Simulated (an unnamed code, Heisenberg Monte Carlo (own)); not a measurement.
**hypothetical LiMnCl3: checking a spin model with pencil and paper**

The couplings of hypothetical LiMnCl3 come from one DFT run. What ordering temperature do they give in mean field, and can the program's values be reproduced by hand?

Program: the unnamed code. Level of theory: LDA with U = 2.4 eV on Mn d; plane-wave spin-polarised DFT, collinear, default PAW files, exchange couplings from one run's states. Results are calculated unless marked as measured.

In doubt: couplings from runs with rigid moments are approximate, which bears on exchange couplings and what follows from them.

## (1) Set-up

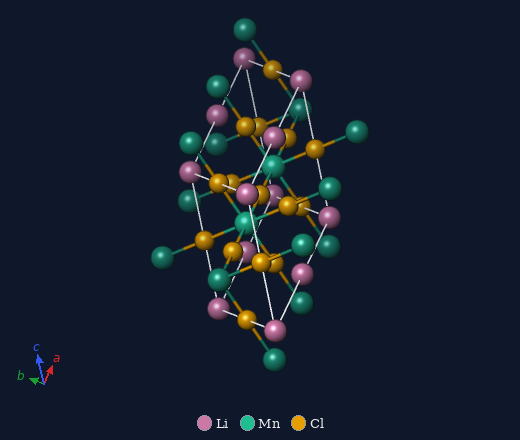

Start, viewed slightly off an axis; lithium pink, manganese teal, chlorine orange. Some periodic images of atoms are drawn too.

As a file:

```cif
data_structure
_symmetry_space_group_name_H-M 'P 1'
_symmetry_Int_Tables_number 1
_cell_length_a 9.7297
_cell_length_b 6.8800
_cell_length_c 6.8800
_cell_angle_alpha 60.000
_cell_angle_beta 45.000
_cell_angle_gamma 45.000
_cell_volume 230.27
loop_
_atom_site_label
_atom_site_type_symbol
_atom_site_fract_x
_atom_site_fract_y
_atom_site_fract_z
_atom_site_occupancy
Li1 Li 0.00000 0.00000 0.00000 1
Li2 Li 0.50000 0.00000 0.00000 1
Mn3 Mn 0.75000 0.50000 0.50000 1
Mn4 Mn 0.25000 0.50000 0.50000 1
Cl5 Cl 0.00000 0.00000 0.50000 1
Cl6 Cl 0.50000 0.00000 0.50000 1
Cl7 Cl 0.00000 0.50000 0.00000 1
Cl8 Cl 0.50000 0.50000 0.00000 1
Cl9 Cl 0.50000 0.50000 0.50000 1
Cl10 Cl 0.00000 0.50000 0.50000 1
```

## (2) The couplings

input.yaml

```yaml
crystal:
  lattice:
    - [9.72973574, 0.0, 0.0]
    - [4.86486787, 4.86486787, 0.0]
    - [4.86486787, 0.0, 4.86486787]
  atoms:
    - { symbol: Li, position: [0.0, 0.0, 0.0] }
    - { symbol: Li, position: [0.5, 0.0, 0.0] }
    - { symbol: Mn, position: [0.75, 0.5, 0.5], spin: 4.2 }
    - { symbol: Mn, position: [0.25, 0.5, 0.5], spin: -4.2 }
    - { symbol: Cl, position: [0.0, 0.0, 0.5] }
    - { symbol: Cl, position: [0.5, 0.0, 0.5] }
    - { symbol: Cl, position: [0.0, 0.5, 0.0] }
    - { symbol: Cl, position: [0.5, 0.5, 0.0] }
    - { symbol: Cl, position: [0.5, 0.5, 0.5] }
    - { symbol: Cl, position: [0.0, 0.5, 0.5] }
magnetization:
  spin_polarized: true
kpoints:
  mp_grid: { grid: [3, 6, 6] }
  band_path:
    path:
      - [0.0, 0.0, 0.0]
      - [0.0, 0.5, 0.0]
      - [0.25, 0.625, 0.25]
      - [0.75, 0.75, 0.375]
      - [0.0, 0.0, 0.0]
      - [0.5, 0.5, 0.5]
      - [0.5, 0.75, 0.25]
    npoints: 11
hamiltonian:
  xc: lda
  hubbard:
    sites: [{ species: Mn, l: d, u_eff: 2.4, starting_ns: occupation_matrices }]
scf:
  occupations: { method: fermi_dirac, width: 0.1 }
  lower_state_search: "off"
output:
  write_bands: true
  eigenstates:
    nscf_kmesh: { grid: [4, 8, 8] }
    top_band: c58
    exchange_couplings: { magnetic: [{ species: Mn }], moments: constrained }
checkpoint:
  read: ground.run
```

Run with:

```bash
> dft run input.yaml --threads 2 --pin off --max-ram 5120MiB --backend cpu --events-out ev --progress --plain --runs-dir out
```

Numbers of over 12 decimals in the logs are rounded to 6 here.

The program printed:

```text
[...]
k-point 0 ↑: bands = [... 35 lower, 2.2430, 2.2430, 2.6731, 2.6731, 6.0121, 6.4569, 6.4569, 6.4569, ... 11 higher]
  k-point 1 ↑: bands = [... 35 lower, 2.0472, 2.2398, 2.6718, 2.7202, 6.3215, 6.4610, 6.5011, 6.5011, ... 11 higher]
  k-point 2 ↑: bands = [... 35 lower, 1.8641, 2.2333, 2.3542, 2.6693, 6.4715, 6.6104, 6.6357, 6.6357, ... 11 higher]
  k-point 9 ↓: bands = [... 35 lower, 1.8049, 1.9269, 2.7241, 2.8805, 6.4543, 6.5649, 6.6007, 6.9245, ... 11 higher]
Occupation matrices written to <dir>
[key lines of the parts left out:]
SCF converged after 11 iterations
Magnetization: -0.0000 μB (39.0000 up, 39.0000 down)
Free energy (F): -14359.231293 eV
Fermi energy:    4.612750 eV
```

It took 5.8 min on 2 threads of Arm Neoverse V2, shared host; peak memory 2.2 GiB.

This run about the antiferromagnetic state, at constrained moments, gave the couplings below. The convention is E = −Σ J_ij e_i·e_j over ordered pairs of unit vectors, so every pair counts twice and J > 0 favours parallel moments. The Mn atoms that carry the moments see the same couplings, so one of them stands for all; s is +1 for neighbours whose moment is parallel in this state and −1 for opposed ones.

```
distance (Å)  neighbours z   s  J (meV)
        4.86             6  -1    -7.61
        6.88            12  +1   -0.243
```

Shells beyond 6.88 Å are left out: from this cut on the running sum stays, over the next shells, within 2.5 % of the sum out to 10.9 Å, so closeness to the program's value is partly built in; the exercise shows the formula.

## (3) The molecular field

Replace the neighbours of one spin by their thermal mean, ⟨e_j⟩ = s_j m ẑ. Since each pair enters the energy twice, the spin feels E = −h e_z with h = 2 J₀ m and J₀ = Σ z s J. A classical unit vector in this field has m = L(h/k_BT), and the Langevin function starts as L(x) ≈ x/3. A solution with m ≠ 0 first appears where 2 J₀/(3 k_BT) = 1.

| distance (Å) | z × s × J | term (meV) | running J₀ (meV) | 2 J₀/3k_B (K) |
| --- | --- | --- | --- | --- |
| 4.86 | 6 × (-1) × (-7.61) | 45.7 | 45.7 | 353 |
| 6.88 | 12 × (+1) × (-0.243) | -2.92 | 42.7 | 331 |

With k_B = 0.08617 meV/K: T = 2 × 42.74 / (3 × 0.08617) = 331 K. The program, summing all shells, gives 337 K.

## (4) Energies of other orders

The energy of a collinear order is −Σ z s J a spin, with the signs s of that order. Summed by program over every pair out to 10.9 Å, against the free energies of self-consistent runs at a smearing of 0.1 eV (meV a magnetic atom, above «antiferro q=(1/2,1/2,1/2) +−»; q in fractions of the reciprocal vectors of the smallest cell):

| typed order | from the couplings | self-consistent | largest moment (μB) |
| --- | --- | --- | --- |
| antiferro q=(0,1/2,1/2) +− | 26.8 | 28.1 | 4.25 |
| antiferro q=(0,0,1/2) +− | 57.1 | 64.3 | 4.28 |
| ferro + | 91.6 | 109 | 4.32 |

## (5) Outcome

```yaml
j0_from_the_table: 42.7 meV
mean_field_temperature_by_hand: 331 K
mean_field_temperature_of_the_program: 337 K
```

What this shows: The table gives J₀ = 42.7 meV and a mean-field temperature of 331 K, 1.8 % from the program's value. Summed by distance, the neighbours at 4.86 Å support the order most, with 45.7 meV. The negative terms, 1 of 2, work against the order and lower J₀ by 2.92 meV together. The couplings miss the energies of the other orders by up to 16 %; leaving out the last 1 Å of pairs moves the sums by up to 0.134 meV. Fluctuations lower the estimate: 219 K by Tyablikov, 228 K by Monte Carlo (own code), smoothed heat-capacity peak and 248 K by its susceptibility peak, against 337 K in mean field.

To bear in mind: In sibling runs with other settings (the kind of rotation and strain; 7 of 7 at rigid moments) the mean-field temperature, where this order stays the lowest by its couplings, runs from 318 to 455 K. This exercise is set only for crystals whose listed pairs give the program's mean-field value within 4 %, so that agreement is no test of the method. Temperatures are for classical spins of fixed length. The program's own search for lower states was off in the run that this rests on. The compound is invented; its stability against other structures was not tested.

[Logs and program files are shortened in this print: banners, set-up blocks, solver, clock and traceback lines can be left out without a mark of their own.]

[Logs are printed without paths, hosts, clocks, repeated set-up lines and the standing remarks that a program may print on its own settings, such as how far it seeks lower states.]

[Hosts, paths, dates, database ids (printed as entryN), source tags and the programs' standing remarks are cut or masked in the printed files.]

[Where a cell is said to come from a database of computed structures, the database is the Materials Project.]
